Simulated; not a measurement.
# NaGe (quartet): from Hartree-Fock to the top rungs, aug-cc-pVDZ

How much of the correlation energy of NaGe (quartet) does each wave-function method recover here?

The runs use an electronic-structure code, Gaussian basis; aug-cc-pVDZ, core rule «outside noble gas», up to 19 orbitals frozen.

To be run: UHF; CCSD(T) on ROHF; CCSD(T) on UHF; BCCD(T) on ROHF; CISD; CCSDT(Q) on ROHF; CCSDT(Q) on UHF; Full CI.

38 further runs of the same task are left out: 12 for a known fault of the program, 9 that didn't finish, 17 set aside as unsound or not needed.

## 1. What is computed

The geometry is a PBE0/def2-TZVP stationary point (not a proven minimum) of the parent state, kept for this charge and spin. No spin-orbit coupling is included. The filled d shell of Ge may be among the frozen orbitals whatever the setting's name suggests; the logs give the count.

2 atoms, charge 0, spin multiplicity 4.

Atoms are counted from 1 here; the program's logs count them from 0.

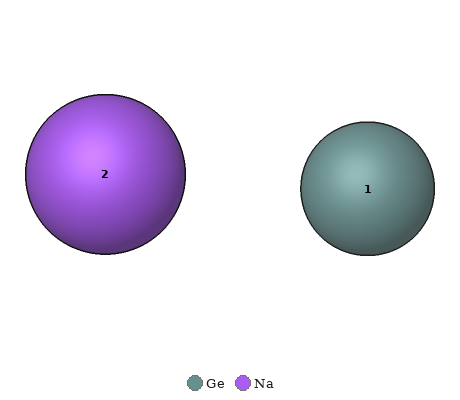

The structure; germanium teal, sodium purple; atoms are numbered from 1 in the order of the file.

Geometry (Å):

```
Ge    0.0000    0.0000    0.0000
Na    0.0000    0.0000    2.8182
```

In the tables R marks a restricted open-shell determinant and U an unrestricted one; energies count from the table's Hartree-Fock row.

## 2. UHF

in.yaml

```yaml
crystal:
  periodic: [false, false, false]
  atoms:
    - {symbol: Ge, position_ang: [0.000000, 0.000000, 0.000000]}
    - {symbol: Na, position_ang: [0.000000, 0.000000, 2.818200]}
basis:
  gaussian: {orbitals: aug-cc-pVDZ}
magnetization: {spin_polarized: true, initial_magnetization: 3}
hamiltonian: {xc: hf}
output: {orbitals: {seedname: orbitals}}
```

On the command line:

```sh
> dft run in.yaml --threads 1 --pin off --events-out ev --progress --plain --max-ram 2393MiB
```

What it wrote:

```text
Functional definition: HF
  name "HF"
  cite "Fock, Z. Phys. 61, 126 (1930) doi:10.1007/BF01340294"
  parent pbe
  exchange = exact_x
  correlation = 0
663 factors; integrals over basis functions are off by at most 5.3e-4 eV
mean field evaluation 1: about -60876.3642 eV, gradient 5.3e0 eV
mean field evaluation 2: about -60876.3690 eV, gradient 5.3e0 eV
mean field evaluation 4: about -60876.7040 eV, gradient 7.1e-1 eV
mean field evaluation 8: about -60876.7178 eV, gradient 3.6e-3 eV
mean field -60876.71779949 eV, -2237.1781154100 hartree, gradient 1.7e-5 eV, S^2 3.753877; 0 other end points of the search recorded, 0 dependent functions left out
reference -60876.71779949 eV, -2237.1781154100 hartree; 23, 20 occupied and 40, 43 virtual orbitals, 663 factors
Total energy: -60876.71779949 eV, -2237.1781154100 hartree
```

It took 1.1 s on 1 thread of Intel Xeon Platinum 8488C, shared host.

From the report: ⟨S²⟩ of the determinant 3.754 (pure quartet: 3.75).

## 3. CCSD(T) on ROHF

in.yaml

```yaml
crystal:
  periodic: [false, false, false]
  atoms:
    - {symbol: Ge, position_ang: [0.000000, 0.000000, 0.000000]}
    - {symbol: Na, position_ang: [0.000000, 0.000000, 2.818200]}
basis:
  gaussian: {orbitals: aug-cc-pVDZ}
magnetization: {spin_polarized: false, initial_magnetization: 3}
correlation: {method: ccsd_t, electrons: outside_noble_gas}
output: {forces: true}
```

Same command.

What it wrote, cut to the lines that bear on the results:

```text
Functional definition: HF
  name "HF"
  cite "Fock, Z. Phys. 61, 126 (1930) doi:10.1007/BF01340294"
  parent pbe
[...]
663 factors; integrals over basis functions are off by at most 5.3e-4 eV
[...]
mean field -60876.68200054 eV, -2237.1767998227 hartree, gradient 3.0e-6 eV, S^2 3.750000; 1 other end points of the search recorded, 0 dependent functions left out
determinant -60876.68200054 eV, -2237.1767998227 hartree, with singles and doubles -60878.63937112 eV, -2237.2487318650 hartree
determinant -60875.13414532 eV, -2237.1199171926 hartree, with singles and doubles -60876.87221918 eV, -2237.1837902287 hartree
19 core orbitals not correlated: weight in the atoms' cores, before any rotation towards them, 1.000 or more for the frozen orbitals, at most 0.000 for the correlated occupied ones
reference -60876.68200054 eV, -2237.1767998227 hartree; 4, 1 occupied and 40, 43 virtual orbitals, 663 factors
second order -1.53941947 eV of doubles, -0.01120863 eV of singles
cycle   1  -1.95323890 eV  change   -3.7e-2 eV  update   1.1e-2
[...]
cycle  11  -1.95529503 eV  change    1.2e-7 eV  update   5.8e-7
perturbative correction -0.05410260 eV, -0.0019882339 hartree
[...]
Total energy: -60878.69139817 eV, -2237.2506438236 hartree
Atom 0 at     0.000000     0.000000     0.000000 Å, force    -0.000000    -0.000000    -0.000159 eV/Å
Atom 1 at     0.000000     0.000000     2.818200 Å, force     0.000000     0.000000     0.000159 eV/Å
Dipole moment:     0.000000    -0.000000     1.707898 e Å
```

It took 6 s on 1 thread of Intel Xeon Platinum 8488C, shared host.

From the report: correlation -2.0094 eV; T1 0.011; largest double amplitude 0.03.

## 4. CCSD(T) on UHF

Edit in.yaml of step 3 so:

```diff
@@ -7,3 +7,3 @@
   gaussian: {orbitals: aug-cc-pVDZ}
-magnetization: {spin_polarized: false, initial_magnetization: 3}
+magnetization: {spin_polarized: true, initial_magnetization: 3}
 correlation: {method: ccsd_t, electrons: outside_noble_gas}
```

Launched as before.

What it wrote, cut to the lines that bear on the results:

```text
Functional definition: HF
  name "HF"
  cite "Fock, Z. Phys. 61, 126 (1930) doi:10.1007/BF01340294"
  parent pbe
[...]
663 factors; integrals over basis functions are off by at most 5.3e-4 eV
[...]
mean field -60876.71779949 eV, -2237.1781154100 hartree, gradient 4.4e-6 eV, S^2 3.753877; 1 other end points of the search recorded, 0 dependent functions left out
determinant -60876.71779949 eV, -2237.1781154100 hartree, with singles and doubles -60878.65130169 eV, -2237.2491703053 hartree
determinant -60875.23075772 eV, -2237.1234676328 hartree, with singles and doubles -60876.88472672 eV, -2237.1842498725 hartree
19 core orbitals not correlated: weight in the atoms' cores, before any rotation towards them, 1.000 or more for the frozen orbitals, at most 0.000 for the correlated occupied ones
reference -60876.71779949 eV, -2237.1781154100 hartree; 4, 1 occupied and 40, 43 virtual orbitals, 663 factors
second order -1.51489867 eV of doubles, -0.00000000 eV of singles
cycle   1  -1.93014559 eV  change   -3.6e-2 eV  update   1.1e-2
[...]
cycle  11  -1.93216997 eV  change    8.0e-9 eV  update   5.9e-7
perturbative correction -0.05346438 eV, -0.0019647795 hartree
[...]
Total energy: -60878.70343384 eV, -2237.2510861263 hartree
Atom 0 at     0.000000     0.000000     0.000000 Å, force    -0.000000    -0.000000     0.002981 eV/Å
Atom 1 at     0.000000     0.000000     2.818200 Å, force     0.000000     0.000000    -0.002981 eV/Å
Dipole moment:    -0.000000     0.000000     1.709980 e Å
```

It took 5.5 s on 1 thread of Intel Xeon Platinum 8488C, shared host.

From the report: ⟨S²⟩ of the determinant 3.754 (pure quartet: 3.75); correlation -1.9856 eV; T1 0.011; largest double amplitude 0.03.

## 5. BCCD(T) on ROHF

in.yaml

```yaml
crystal:
  periodic: [false, false, false]
  atoms:
    - {symbol: Ge, position_ang: [0.000000, 0.000000, 0.000000]}
    - {symbol: Na, position_ang: [0.000000, 0.000000, 2.818200]}
basis:
  gaussian: {orbitals: aug-cc-pVDZ}
magnetization: {spin_polarized: false, initial_magnetization: 3}
correlation: {method: bccd_t, electrons: outside_noble_gas}
```

The command is unchanged.

What it wrote, cut to the lines that bear on the results:

```text
Functional definition: HF
  name "HF"
  cite "Fock, Z. Phys. 61, 126 (1930) doi:10.1007/BF01340294"
  parent pbe
[...]
663 factors; integrals over basis functions are off by at most 5.3e-4 eV
[...]
mean field -60876.68200054 eV, -2237.1767998227 hartree, gradient 3.0e-6 eV, S^2 3.750000; 1 other end points of the search recorded, 0 dependent functions left out
determinant -60876.68200054 eV, -2237.1767998227 hartree, with singles and doubles -60878.63937112 eV, -2237.2487318650 hartree
determinant -60875.13414532 eV, -2237.1199171926 hartree, with singles and doubles -60876.87221918 eV, -2237.1837902287 hartree
19 core orbitals not correlated: weight in the atoms' cores, before any rotation towards them, 1.000 or more for the frozen orbitals, at most 0.000 for the correlated occupied ones
reference -60876.68200054 eV, -2237.1767998227 hartree; 4, 1 occupied and 40, 43 virtual orbitals, 663 factors
second order -1.53941947 eV of doubles, -0.01120863 eV of singles
cycle   1  -1.95351325 eV  change   -3.7e-2 eV  update   1.1e-2
[...]
cycle   9  -1.95516563 eV  change    9.7e-7 eV  update   5.4e-6
perturbative correction -0.05410101 eV, -0.0019881754 hartree
Total energy: -60878.69126718 eV, -2237.2506390098 hartree
```

Run time: 3.2 s. Hardware: 1 thread of Intel Xeon Platinum 8488C, shared host.

From the report: correlation -2.0093 eV; largest double amplitude 0.03.

## 6. CISD

Edit in.yaml of step 5 so:

```diff
@@ -8,2 +8,2 @@
 magnetization: {spin_polarized: false, initial_magnetization: 3}
-correlation: {method: bccd_t, electrons: outside_noble_gas}
+correlation: {active_space: {ras: {orbitals: [1, 3, 40], electrons: 5, max_holes: 2, max_particles: 2}, fixed_orbitals: true}}
```

Same command.

What it wrote:

```text
Functional definition: HF
  name "HF"
  cite "Fock, Z. Phys. 61, 126 (1930) doi:10.1007/BF01340294"
  parent pbe
  exchange = exact_x
  correlation = 0
663 factors; integrals over basis functions are off by at most 5.3e-4 eV
mean field evaluation 1: about -60876.4495 eV, gradient 3.9e0 eV
mean field evaluation 2: about -60876.4543 eV, gradient 3.9e0 eV
mean field evaluation 4: about -60876.6616 eV, gradient 7.1e-1 eV
mean field evaluation 8: about -60876.6698 eV, gradient 5.4e-1 eV
mean field -60876.68200054 eV, -2237.1767998227 hartree, gradient 3.0e-6 eV, S^2 3.750000; 0 other end points of the search recorded, 0 dependent functions left out
reference -60876.68200054 eV, -2237.1767998227 hartree; 23, 20 occupied and 40, 43 virtual orbitals, 663 factors
state -60878.62522667 eV, -2237.2482120659 hartree
Total energy: -60878.62522667 eV, -2237.2482120659 hartree
```

It took 2.2 s on 1 thread of Intel Xeon Platinum 8488C, shared host.

From the report: 6,684 determinants.

## 7. CCSDT(Q) on ROHF

Edit in.yaml of step 6 so:

```diff
@@ -8,2 +8,2 @@
 magnetization: {spin_polarized: false, initial_magnetization: 3}
-correlation: {active_space: {ras: {orbitals: [1, 3, 40], electrons: 5, max_holes: 2, max_particles: 2}, fixed_orbitals: true}}
+correlation: {method: ccsdt_q, electrons: outside_noble_gas}
```

The command is unchanged.

What it wrote, cut to the lines that bear on the results:

```text
Functional definition: HF
  name "HF"
  cite "Fock, Z. Phys. 61, 126 (1930) doi:10.1007/BF01340294"
  parent pbe
[...]
1095 factors; integrals over basis functions are off by at most 1.6e-7 eV
[...]
mean field -60876.68201922 eV, -2237.1768005093 hartree, gradient 2.0e-6 eV, S^2 3.750000; 1 other end points of the search recorded, 0 dependent functions left out
determinant -60876.68201922 eV, -2237.1768005093 hartree, with singles and doubles -60878.63939122 eV, -2237.2487326034 hartree
determinant -60875.13416433 eV, -2237.1199178911 hartree, with singles and doubles -60876.87258952 eV, -2237.1838038387 hartree
19 core orbitals not correlated: weight in the atoms' cores, before any rotation towards them, 1.000 or more for the frozen orbitals, at most 0.000 for the correlated occupied ones
reference -60876.68201922 eV, -2237.1768005093 hartree; 4, 1 occupied and 40, 43 virtual orbitals, 1095 factors
second order -1.53941973 eV of doubles, -0.01120855 eV of singles
cycle   1  -1.86167202 eV  change   -3.1e-1 eV  update   5.4e-2
[...]
cycle  15  -2.02408402 eV  change    9.1e-8 eV  update   5.3e-7
perturbative correction -0.00304945 eV, -0.0001120652 hartree
Total energy: -60878.70915269 eV, -2237.2512962903 hartree
```

It took 13 s on 1 thread of Intel Xeon Platinum 8488C, shared host; peak memory 0.29 GiB.

From the report: correlation -2.0271 eV; T1 0.012; largest double amplitude 0.03.

## 8. CCSDT(Q) on UHF

Edit in.yaml of step 7 so:

```diff
@@ -7,3 +7,3 @@
   gaussian: {orbitals: aug-cc-pVDZ}
-magnetization: {spin_polarized: false, initial_magnetization: 3}
+magnetization: {spin_polarized: true, initial_magnetization: 3}
 correlation: {method: ccsdt_q, electrons: outside_noble_gas}
```

Launched as before.

What it wrote, cut to the lines that bear on the results:

```text
Functional definition: HF
  name "HF"
  cite "Fock, Z. Phys. 61, 126 (1930) doi:10.1007/BF01340294"
  parent pbe
[...]
1095 factors; integrals over basis functions are off by at most 1.6e-7 eV
[...]
mean field -60876.71781805 eV, -2237.1781160919 hartree, gradient 4.9e-6 eV, S^2 3.753877; 1 other end points of the search recorded, 0 dependent functions left out
determinant -60876.71781805 eV, -2237.1781160919 hartree, with singles and doubles -60878.65132126 eV, -2237.2491710244 hartree
determinant -60875.23077672 eV, -2237.1234683311 hartree, with singles and doubles -60876.88334284 eV, -2237.1841990160 hartree
19 core orbitals not correlated: weight in the atoms' cores, before any rotation towards them, 1.000 or more for the frozen orbitals, at most 0.000 for the correlated occupied ones
reference -60876.71781805 eV, -2237.1781160919 hartree; 4, 1 occupied and 40, 43 virtual orbitals, 1095 factors
second order -1.51489904 eV of doubles, -0.00000000 eV of singles
cycle   1  -1.83162079 eV  change   -3.2e-1 eV  update   5.5e-2
[...]
cycle  15  -2.00049403 eV  change    1.7e-7 eV  update   5.1e-7
perturbative correction -0.00304414 eV, -0.0001118700 hartree
Total energy: -60878.72135622 eV, -2237.2517447615 hartree
```

Wall time 12 s (1 thread of Intel Xeon Platinum 8488C, shared host); peak memory 0.28 GiB.

From the report: ⟨S²⟩ of the determinant 3.754 (pure quartet: 3.75); correlation -2.0035 eV; T1 0.012; largest double amplitude 0.03.

## 9. Full CI

in.yaml

```yaml
crystal:
  periodic: [false, false, false]
  atoms:
    - {symbol: Ge, position_ang: [0.000000, 0.000000, 0.000000]}
    - {symbol: Na, position_ang: [0.000000, 0.000000, 2.818200]}
basis:
  gaussian: {orbitals: aug-cc-pVDZ}
magnetization: {spin_polarized: false, initial_magnetization: 3}
correlation: {method: fci, electrons: outside_noble_gas}
```

Same command.

What it wrote:

```text
Functional definition: HF
  name "HF"
  cite "Fock, Z. Phys. 61, 126 (1930) doi:10.1007/BF01340294"
  parent pbe
  exchange = exact_x
  correlation = 0
1095 factors; integrals over basis functions are off by at most 1.6e-7 eV
mean field evaluation 1: about -60876.4476 eV, gradient 3.9e0 eV
mean field evaluation 2: about -60876.4539 eV, gradient 3.9e0 eV
mean field evaluation 4: about -60876.6616 eV, gradient 7.1e-1 eV
mean field evaluation 8: about -60876.6699 eV, gradient 5.4e-1 eV
mean field evaluation 16: about -60876.6820 eV, gradient 2.0e-6 eV
mean field -60876.68201922 eV, -2237.1768005093 hartree, gradient 2.0e-6 eV, S^2 3.750000; 0 other end points of the search recorded, 0 dependent functions left out
19 core orbitals not correlated: weight in the atoms' cores, before any rotation towards them, 1.000 or more for the frozen orbitals, at most 0.000 for the correlated occupied ones
reference -60876.68201922 eV, -2237.1768005093 hartree; 4, 1 occupied and 40, 43 virtual orbitals, 1095 factors
state -60878.70997342 eV, -2237.2513264515 hartree
Total energy: -60878.70997342 eV, -2237.2513264515 hartree
```

It took 2.8 min on 1 thread of Intel Xeon Platinum 8488C, shared host; peak memory 0.4 GiB.

From the report: 1,491,484 determinants, symmetry A2.

## 10. Natural occupations

Natural occupations of the FCI state about the gap (report; correlated orbitals 1 to 10): 1.932, 0.985, 0.983, 0.983, 0.019, 0.016, 0.016, 0.012, 0.012, 0.010. The count of effectively unpaired electrons, Σ n²(2 − n)², is 3.02; a single determinant of this spin has 3.

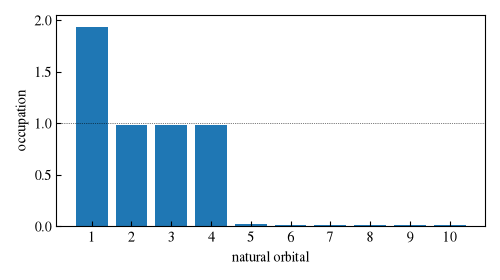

Natural occupations of the FCI state.

## 11. All levels against the top one

The yardstick is full CI for this spin, exact in this basis with these frozen cores. Rows without a time come out of other runs: HF, MP2 and CCSD of CCSD(T), CCSDT of CCSDT(Q). The times of RCCSD(T), UCCSD(T) include forces.

Differences are taken before rounding.

| method | energy from the lowest RHF (kJ/mol) | from FCI (kJ/mol) | time |
| --- | --- | --- | --- |
| RHF | 0.0 | +195.7 |  |
| UHF | -3.5 | +192.2 |  |
| RMP2 | -149.6 | +46.1 |  |
| UMP2 | -149.6 | +46.1 |  |
| CISD | -187.5 | +8.2 | 2.2 s |
| RCCSD | -188.7 | +7.0 |  |
| UCCSD | -189.9 | +5.8 |  |
| RCCSD(T) | -193.9 | +1.8 | 6 s |
| UCCSD(T) | -195.0 | +0.6 | 5.5 s |
| BCCD(T) | -193.9 | +1.8 | 3.2 s |
| RCCSDT | -195.3 | +0.4 |  |
| UCCSDT | -196.5 | -0.8 |  |
| RCCSDT(Q) | -195.6 | +0.1 | 13 s |
| UCCSDT(Q) | -196.8 | -1.1 | 12 s |
| FCI | -195.7 | 0 | 2.8 min |

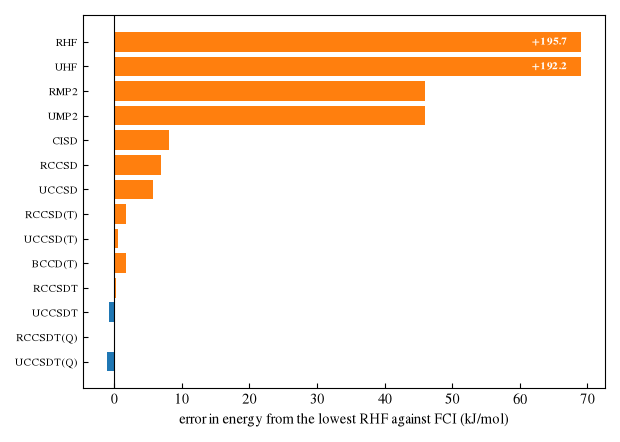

Deviations from FCI, method by method. Bars with a number in them are cut short.

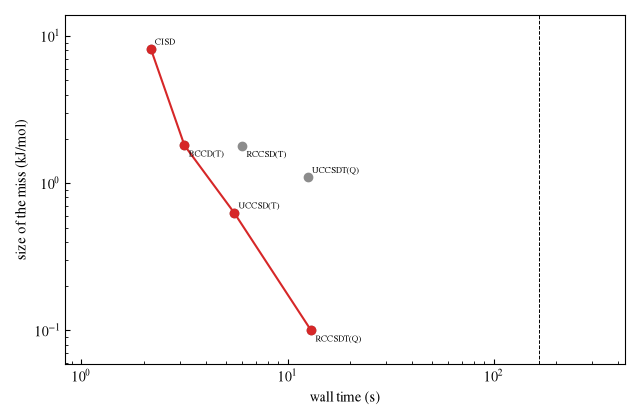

Miss against cost. Red marks the levels that no quicker level drawn beats (of those quicker than the yardstick), and the dashed line is the time of FCI. Misses under 0.1 kJ/mol are drawn at that value. Times are from a shared host.

## 12. Outcome

| quantity | value |
| --- | --- |
| FCI below the RHF energy | -2.0280 eV |
| RMP2 from FCI | +46.1 kJ/mol |
| UMP2 from FCI | +46.1 kJ/mol |
| RCCSD from FCI | +7.0 kJ/mol |
| RCCSD(T) from FCI | +1.8 kJ/mol |
| UCCSD(T) from FCI | +0.6 kJ/mol |
| RCCSDT(Q) from FCI | +0.1 kJ/mol |
| UCCSDT(Q) from FCI | -1.1 kJ/mol |
| levels within 1 kcal/mol (43 meV) | RCCSD(T), UCCSD(T), BCCD(T), RCCSDT, UCCSDT, RCCSDT(Q), UCCSDT(Q) |
| T1 diagnostic | 0.011 |
| effectively unpaired electrons | 3.02 |

**Reading.** RCCSD(T) lands +1.8 kJ/mol from the yardstick (0.9 % of the correlation energy). UCCSDT, UCCSDT(Q) fall below full CI: unrestricted runs freeze a spin-polarised core, another one than full CI's, and coupled cluster isn't variational. One determinant dominates. These misses are within one basis, not against nature; the frozen cores of restricted and unrestricted runs differ, which can shift their rows.

For cost: RCCSDT(Q) gets within 0.1 kJ/mol in 13 s, where FCI took 2.8 min; the quickest level in the cost chart, CISD, takes 2.2 s and misses by 8.2 kJ/mol.
